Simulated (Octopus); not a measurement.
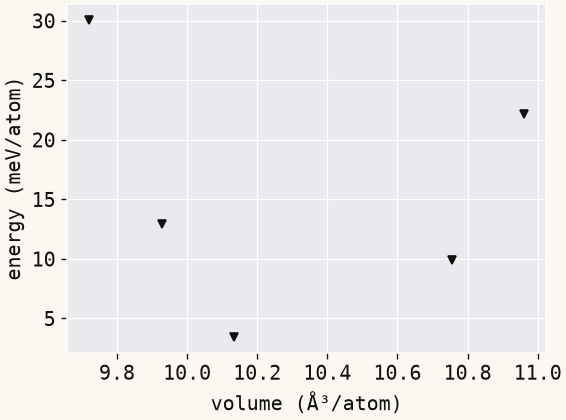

The figure shows the energy against volume for SiC, space group P6_3mc (No. 186).

Cell as given: a = 3.076 Å, b = 3.076 Å, c = 5.048 Å, α = 90.00°, β = 90.00°, γ = 120.00°; 4 atoms.

Computed with Octopus 16.4: DFT on a real-space grid with pseudopotentials, no spin polarisation; energies at scaled volumes of the given cell, shape and fractions fixed, counted from the fit's minimum, third-order Birch-Murnaghan fit. Level: PBEsol.

k mesh 10×10×5; occupations Fermi–Dirac; smearing width 0.05 eV; potentials pseudodojo_pbesol; program settings grid points 25,25,41.

The points at volume 10.34 Å³/atom and 10.55 Å³/atom are left out of the plot. What values does the calculation give there?

```csv
volume (Å³/atom),energy (meV/atom)
10.34,-0.03
10.55,2.52
```

Caveats: shape and atomic fractions are frozen while scaling, which makes layered, chain and framework solids too stiff.

Run times: 5 of the runs behind this (PBEsol equation of state; inputs of 4 atoms) needed 6.9 to 50 min of wall time each (median 10 min), on one thread of Arm Neoverse V2 or Intel Xeon Platinum 8488C (Sapphire Rapids). The hosts were shared with other jobs, which can slow a run.
